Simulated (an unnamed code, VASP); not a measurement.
## Cu4SeS in two plane-wave programs

Aim: how closely do two programs agree when they are given the same cell, functional and k mesh? The cell is invented: As first built, before any earlier steps moved the atoms (in the runner's words): it takes the Cu2Se structure with some of its atoms replaced by other elements, volume scaled by an estimate. It may not be a known or stable phase. The cell is taken from a series of VASP runs on this material, whose earlier steps may have relaxed, scaled or displaced it; both programs get it as it stands. Valence electrons are named where the data sets of a main pair hold unlike numbers.

Program: the unnamed code. Level of theory: plane waves, with VASP 6.6.1 beside it; relaxation of cell and atoms at PBE with D4, single point at PBE with D4 and band structure at PBE with D4, spin-orbit coupling. Results are calculated unless marked as measured.

## (1) The structure

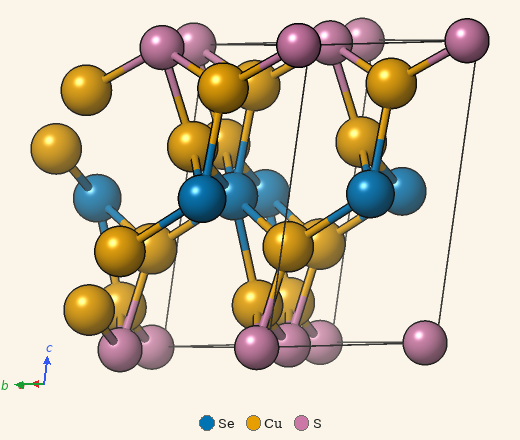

Start, viewed from a free direction; selenium blue, copper orange, sulfur pink. 1×2×1 cells are drawn. This picture shows the conventional cell, with its axes. Bonds to atoms that aren't drawn are left out. Some periodic images of atoms are drawn too.

Coordinates:

```xyz
6
Lattice="3.6559 -1.9280 0.0000 3.6559 1.9280 0.0000 -3.4538 0.0000 6.5798" Properties=species:S:1:pos:R:3 pbc="T T T"
Se    1.9290    0.0600    3.2899
Cu    4.0620   -0.4574    4.4029
Cu    2.0222   -0.4510    0.8989
Cu   -0.2040   -0.4574    2.1769
Cu    1.8358   -0.4510    5.6809
S     3.6559   -1.6721    0.0000
```

## (2) VASP: relaxation of cell and atoms, PBE with D4

The relaxed volume is the usual yardstick between codes: in a stiff, nearly cubic crystal its relative difference is about their pressure difference at one cell divided by the bulk modulus.

Lines of VASP's logs that name or quote its potential files are left out.

INCAR

```
SYSTEM = Cu4SeS
PREC = Accurate
ENCUT = 400
EDIFF = 1E-06
NELM = 100
ISMEAR = 0
SIGMA = 0.05
LREAL = .FALSE.
ALGO = Normal
GGA = PE
IVDW = 13
NBANDS = 34
LASPH = .TRUE.
LORBIT = 11
LWAVE = .FALSE.
LCHARG = .FALSE.
KPAR = 2
IBRION = 2
NSW = 60
ISIF = 3
EDIFFG = -0.01
```

POSCAR

```
Cu4SeS
1.0
    3.6558994800     -1.9280378700      0.0000000000
    3.6558994800      1.9280378700      0.0000000000
   -3.4538028000      0.0000000000      6.5798478300
Se Cu S
1 4 1
Direct
    0.4844462240      0.5155537760      0.5000000000
    0.9902439260      0.7529940510      0.6691531290
    0.4580624410      0.2241264360      0.1366140640
    0.2470059490      0.0097560750      0.3308468710
    0.7758735640      0.5419375590      0.8633859360
    0.9336199910      0.0663800090      0.0000000000
```

KPOINTS

```
Automatic mesh
0
Gamma
7 7 4
0 0 0
```

PAW data sets: Se, Cu and S (PBE family, release 64).

Run with:

```console
$ mpirun -np 2 vasp_std
```

Numbers of over 12 decimals in the logs are rounded to 6 here.

Output:

```text
[banner, memory and clock lines left out]
running    2 mpi-ranks, on    1 nodes
 distrk:  each k-point on    1 cores,    2 groups
 distr:  one band on    1 cores,    1 groups

 POSCAR found type information on POSCAR SeCuS
 POSCAR found :  3 types and       6 ions
 LDA part: xc-table for (Slater+PW92), standard interpolation
 POSCAR, INCAR and KPOINTS ok, starting setup
 FFT: planning ... GRIDC
 FFT: planning ... GRID_SOFT
 FFT: planning ... GRID
 WAVECAR not read
 entering main loop
       N       E                     dE             d eps       ncg     rms          rms(c)
DAV:   1     0.438594678672E+03    0.43859E+03   -0.21002E+04  4080   0.196E+03
DAV:   2     0.232651673983E+02   -0.41533E+03   -0.40595E+03  4084   0.401E+02
DAV:   3    -0.233563919187E+02   -0.46622E+02   -0.45329E+02  5352   0.171E+02
DAV:   4    -0.257293388299E+02   -0.23729E+01   -0.23504E+01  6410   0.411E+01
DAV:   5    -0.257605674175E+02   -0.31229E-01   -0.31194E-01  6430   0.583E+00    0.173E+01
DAV:   6    -0.249645763762E+02    0.79599E+00   -0.51211E+01  5372   0.132E+02    0.114E+01
DAV:   7    -0.227127907571E+02    0.22518E+01   -0.12015E+01  4802   0.774E+01    0.419E+00
DAV:   8    -0.228220967900E+02   -0.10931E+00   -0.19438E+00  5916   0.312E+01    0.253E+00
DAV:   9    -0.227725375027E+02    0.49559E-01   -0.51887E-01  5282   0.298E+01    0.134E+00
DAV:  10    -0.227453740997E+02    0.27163E-01   -0.13380E-01  6284   0.117E+01    0.381E-01
DAV:  11    -0.227464132875E+02   -0.10392E-02   -0.35121E-02  6744   0.348E+00    0.100E-01
DAV:  12    -0.227469088767E+02   -0.49559E-03   -0.57043E-03  4996   0.162E+00    0.748E-02
DAV:  13    -0.227468900978E+02    0.18779E-04   -0.60730E-04  5086   0.107E+00    0.516E-02
DAV:  14    -0.227468918440E+02   -0.17462E-05   -0.13606E-04  6200   0.161E-01    0.323E-02
DAV:  15    -0.227468813913E+02    0.10453E-04   -0.22337E-05  7600   0.169E-01    0.146E-02
DAV:  16    -0.227468791271E+02    0.22642E-05   -0.17170E-05  6158   0.719E-02    0.603E-03
DAV:  17    -0.227468789867E+02    0.14033E-06   -0.21475E-06  2544   0.301E-02
   1 F= -.25494546E+02 E0= -.25494546E+02  d E =-.254945E+02
[... from here on, the cycles between the ionic steps are left out ...]
   2 F= -.25494812E+02 E0= -.25494812E+02  d E =-.265787E-03
   3 F= -.25494848E+02 E0= -.25494848E+02  d E =-.301558E-03
  19 F= -.25497172E+02 E0= -.25497172E+02  d E =-.709356E-03
  20 F= -.25497341E+02 E0= -.25497341E+02  d E =-.169097E-03
  21 F= -.25497341E+02 E0= -.25497341E+02  d E =-.169067E-03
  22 F= -.25497323E+02 E0= -.25497323E+02  d E =-.150789E-03
  23 F= -.25497336E+02 E0= -.25497336E+02  d E =-.164095E-03
  24 F= -.25497339E+02 E0= -.25497339E+02  d E =-.166914E-03
  25 F= -.25497340E+02 E0= -.25497340E+02  d E =-.167857E-03
  26 F= -.25497340E+02 E0= -.25497340E+02  d E =-.168167E-03
  27 F= -.25497412E+02 E0= -.25497412E+02  d E =-.714257E-04
  28 F= -.25497446E+02 E0= -.25497446E+02  d E =-.105874E-03
  29 F= -.25497489E+02 E0= -.25497489E+02  d E =-.430808E-04
 trial-energy change:   -0.000043  1 .order   -0.000047   -0.000075   -0.000019
 step:   1.9493(harm=  1.9493)  dis= 0.00179  next Energy=   -25.497497 (dE=-0.504E-04)
 bond charge predicted
       N       E                     dE             d eps       ncg     rms          rms(c)
DAV:   1    -0.227505488714E+02   -0.22523E-03   -0.66575E-03  4252   0.497E-01    0.241E-02
DAV:   2    -0.227505596017E+02   -0.10730E-04   -0.22089E-04  6508   0.174E-01    0.101E-02
DAV:   3    -0.227505579325E+02    0.16692E-05   -0.17283E-05  5464   0.807E-02    0.646E-03
DAV:   4    -0.227505574038E+02    0.52865E-06   -0.10864E-06  2258   0.286E-02
  30 F= -.25497493E+02 E0= -.25497493E+02  d E =-.468301E-04
 curvature:  -2.55 expect dE=-0.881E-04 dE for cont linesearch -0.336E-06
 trial: gam= 0.43660 g(F)=  0.901E-05 g(S)=  0.256E-04 ort = 0.422E-05 (trialstep = 0.154E+01)
 search vector abs. value=  0.641E-04
 reached required accuracy - stopping structural energy minimisation
```

OUTCAR, selected parts (step 2):

```text
ion  position               nearest neighbor table
   1  0.484  0.516  0.500-   2 2.36   4 2.36   3 2.45   5 2.45   4 2.46   2 2.46
   2  0.990  0.753  0.669-   6 2.30   1 2.36   1 2.46   5 2.57   5 2.71   5 2.72
   3  0.458  0.224  0.137-   6 2.23   6 2.32   1 2.45   4 2.57   5 2.66   5 2.66   4 2.71   4 2.72

  LATTYP: Found a base centered monoclinic cell.
 ALAT       =     7.3117989600
 B/A-ratio  =     0.5273771559
 C/A-ratio  =     1.0163337576
 COS(beta)  =    -0.4647687769

 Subroutine GETGRP returns: Found  2 space group operations
 (whereof  2 operations were pure point group operations)

The static configuration has the point symmetry C_2 .

 Found     60 irreducible k-points:

   k-points           NKPTS =     60   k-points in BZ     NKDIM =     60   number of bands    NBANDS=     34

   dimension x,y,z NGX =    28 NGY =   28 NGZ =   48
   dimension x,y,z NGXF=    56 NGYF=   56 NGZF=   96

   ENCUT  =  400.0 eV  29.40 Ry    5.42 a.u.   6.74  6.74 12.12*2*pi/ulx,y,z

   NELECT =      56.0000    total number of electrons

 k-points in reciprocal lattice and weights: Automatic mesh
   0.00000000  0.00000000  0.00000000       0.005
   0.14285714  0.00000000 -0.00000000       0.020
   0.28571429  0.00000000 -0.00000000       0.020
   0.42857143 -0.00000000 -0.00000000       0.020
   0.14285714  0.14285714 -0.00000000       0.010
   0.28571429  0.14285714 -0.00000000       0.020
   0.42857143  0.14285714 -0.00000000       0.020
  -0.42857143  0.14285714  0.00000000       0.020
  -0.28571429  0.14285714  0.00000000       0.020
[...]
0.42857143  0.42857143  0.50000000       0.010
  -0.42857143  0.42857143  0.50000000       0.010

 average (electrostatic) potential at core
       1 -52.7635       2 -64.8107       3 -65.0668       4 -64.8107       5 -65.0668
       6 -86.4991

 E-fermi :   6.7516

 k-point     1 :       0.0000    0.0000    0.0000
  band No.  band energies     occupation
    ...
     24       4.9912      2.00000
     25       5.1261      2.00000
     26       5.7533      2.00000
     27       5.9320      2.00000
     28       6.2742      2.00000
     29       6.9006      0.00003
     30       7.6014      0.00000
     31      10.2088      0.00000
     32      11.2165      0.00000
     33      11.4625      0.00000
    ...

 k-point     2 :       0.1429    0.0000   -0.0000
  band No.  band energies     occupation
    ...
     24       4.7841      2.00000
     25       4.8444      2.00000
     26       5.4208      2.00000
     27       5.7994      2.00000
     28       6.2870      2.00000
     29       7.2663      0.00000
     30       8.3223      0.00000
     31       9.8786      0.00000
     32      10.4221      0.00000
     33      10.9359      0.00000
    ...

 k-point     3 :       0.2857    0.0000   -0.0000
  band No.  band energies     occupation
    ...
     24       4.4122      2.00000
     25       4.5778      2.00000
     26       5.1740      2.00000
     27       5.4372      2.00000
     28       5.8729      2.00000
     29       7.9830      0.00000
     30       8.4399      0.00000
     31       9.1765      0.00000
     32      10.5142      0.00000
     33      11.0938      0.00000
    ...

  DFT-D4 for vdW energy calculation

  Edisp (eV):   -2.74694

  Total      -0.04581    -0.02161     0.01936     0.00000     0.00000    -0.01095
  in kB      -0.79124    -0.37323     0.33439     0.00000     0.00000    -0.18917
  external pressure =       -0.28 kB  Pullay stress =        0.00 kB

  energy-cutoff  :      400.00
  volume of cell :       92.76
      direct lattice vectors                 reciprocal lattice vectors
     3.649135771 -1.934703643  0.015390199     0.136717917 -0.258437514  0.071328477
     3.649135771  1.934703643  0.015390199     0.136717917  0.258437514  0.071328477
    -3.419750515  0.000000000  6.554761637    -0.000642011  0.000000000  0.152225899

 POSITION                                       TOTAL-FORCE (eV/Angst)
 -----------------------------------------------------------------------------------
      1.93926      0.00812      3.29277        -0.000000     -0.006162     -0.000000
      4.09639     -0.46894      4.41299        -0.001286      0.000565      0.001477
      2.01244     -0.42399      0.88651         0.002811     -0.001005     -0.006043
     -0.21787     -0.46894      2.17255         0.001286      0.000565     -0.001477
      1.86608     -0.42399      5.69904        -0.002811     -0.001005      0.006043
      3.64914     -1.66312      0.01539         0.000000      0.007041      0.000000
 -----------------------------------------------------------------------------------
    total drift:                               -0.000001     -0.000204     -0.000000

  FREE ENERGIE OF THE ION-ELECTRON SYSTEM (eV)
  ---------------------------------------------------
  free  energy   TOTEN  =       -25.4974930138 eV

  energy  without entropy=      -25.4974929728  energy(sigma->0) =      -25.49749299

 reached required accuracy - stopping structural energy minimisation

 total charge
# of ion       s       p       d       tot
------------------------------------------
    1        1.437   2.376   0.085   3.897
    2        0.377   0.319   9.273   9.969
    3        0.389   0.358   9.264  10.011
    4        0.377   0.319   9.273   9.969
    5        0.389   0.358   9.264  10.011
    6        1.307   2.385   0.000   3.692
--------------------------------------------------
tot          4.274   6.116  37.158  47.548

[... 3 further parts left out ...]
```

CONTCAR:

```
Cu4SeS
   1.00000000000000
     3.6491357707163776   -1.9347036426251021    0.0153901992086079
     3.6491357707163776    1.9347036426251021    0.0153901992086079
    -3.4197505146389235    0.0000000000000000    6.5547616365049111
  Se              Cu              S
     1     4     1
Direct
     0.4979007058902283    0.5020992941097713    0.5000000000000000
     0.9960156287935314    0.7536296852667209    0.6691419501505845
     0.4479453781083316    0.2287934130857138    0.1336572850414202
     0.2463703147332793    0.0039843722064651    0.3308580498494151
     0.7712065869142862    0.5520546218916687    0.8663427149585796
     0.9298134805603464    0.0701865194396536    0.0000000000000000
```

This run has no spin polarisation, so a moment on Cu, if there is one, isn't seen. The gap is read on the k-mesh alone, so it is an upper bound where the band edges lie off the mesh. The run keeps the 2 symmetry operations of its start, so it cannot find a distortion of lower symmetry.

(Part 1 of 3 ends here.)

[Lines on the potential files, build, host, timing and source positions are cut from VASP's logs without a mark.]

[Logs are printed without paths, hosts, clocks, repeated set-up lines and the standing remarks that a program may print on its own settings, such as how far it seeks lower states.]

[Hosts, paths, dates, database ids (printed as entryN), source tags and the programs' standing remarks are cut or masked in the printed files.]
